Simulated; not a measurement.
# Magnetic order in a calculation of ZrNiF₆

ZrNiF₆ (space group Fm3̄m, No. 225). Collinear spins, PBEsol+U. Red arrows stand for moments up, blue ones for moments down; the arrows' direction in space is only a way to draw them. Other atoms are drawn small. Thin lines mark a cell that repeats in the calculation.

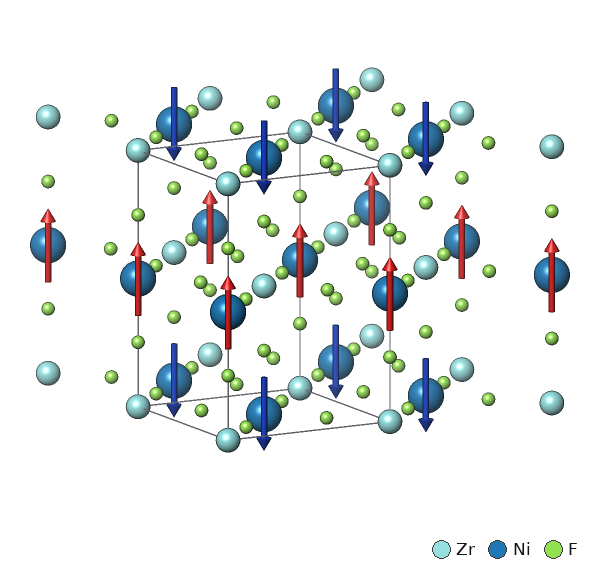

The Ni atoms carry 1.76 μB each, as the program attributes them to the atoms. Counted once each, as many moments point up as down, so the order is antiferromagnetic; the picture shows some atoms more than once. Seen from any one Ni atom, of the 12 Ni at 5.65 Å, 4 are parallel and 8 antiparallel. Whether this order is the lowest in energy takes runs of other orders to tell.

Run time: 7.4 s on 4 threads of Intel Xeon Platinum 8488C (Sapphire Rapids), shared host (SCF, PBEsol+U, spin-polarised, ZrNiF6, 16 atoms, k-mesh 6×3×6, cutoff 420 eV).
